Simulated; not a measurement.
# Phonons of Ir, coloured by their Grüneisen parameters

Iridium (Ir, space group Fm3̄m, No. 225), with a = 3.830 Å. Phonons computed with PBEsol by density-functional perturbation theory on 4 × 4 × 4 wavevectors (a plane-wave cutoff of 420 eV and 20 × 20 × 20 k-points).

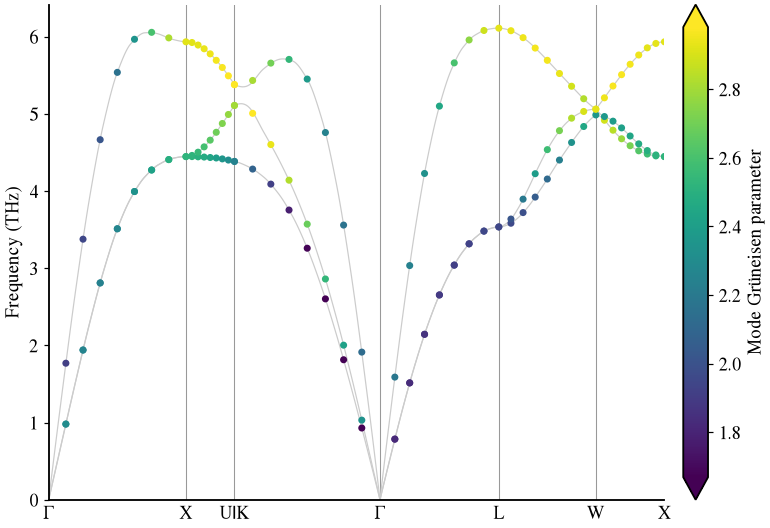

The Grüneisen parameter of a mode, −d ln ω / d ln V, tells how its frequency responds to a change of volume; here it comes from phonons at 98.5 and 101.5 % of the volume. Apart from Γ itself it runs on this path from 1.51 (between Γ and K, about 13 % of the way from Γ, 0.93 THz) to 3.00 (between K and Γ, about 12 % of the way from K, 5.01 THz). All the modes shown soften when the crystal expands.

Run time: 75 s on 8 threads of Arm Neoverse V2, shared host (DFPT phonons, PBEsol, Ir, 1 atom, k-mesh 20×20×20, cutoff 420 eV, q-mesh 4×4×4).
